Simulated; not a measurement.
# The crystal structure of CrAgS₂

CrAgS₂, trigonal, space group R3m (No. 160); a = 3.415 Å and c = 19.946 Å. Cell and atoms were relaxed with PBEsol with D3(BJ) dispersion.

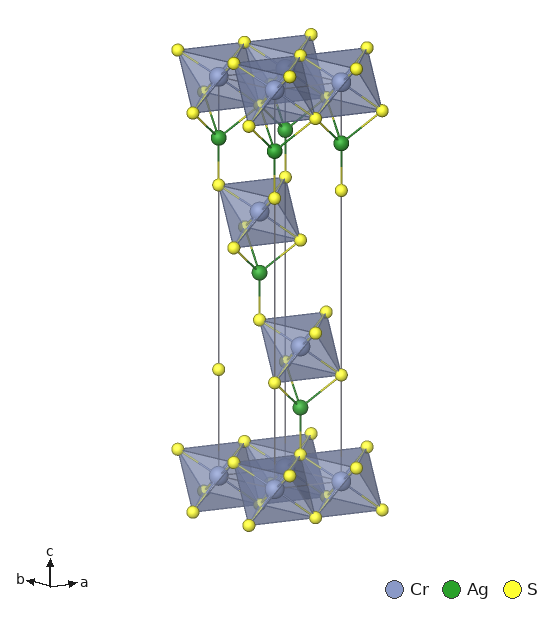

The Cr atoms sit inside the shaded polyhedra. Thin lines mark the conventional cell. Atoms beyond the cell are drawn where they complete the neighbours of those inside.

Around each Cr lie six S, at the corners of an octahedron, 2.33–2.38 Å away. Each Ag has four S neighbours, one at 2.36 Å and three at 2.62 Å. The CrS₆ octahedra share edges with one another. Taken together, the bonds run through the whole crystal in three dimensions.

The conventional cell holds 3 formula units in 201.4 Å³, which makes a density of 5.54 g/cm³.

Run time: 58 s on 4 threads of Arm Neoverse V1, shared host (cell relaxation, PBEsol+D3(BJ), spin-polarised, CrAgS2, 8 atoms, k-mesh 6×6×6, cutoff 420 eV).
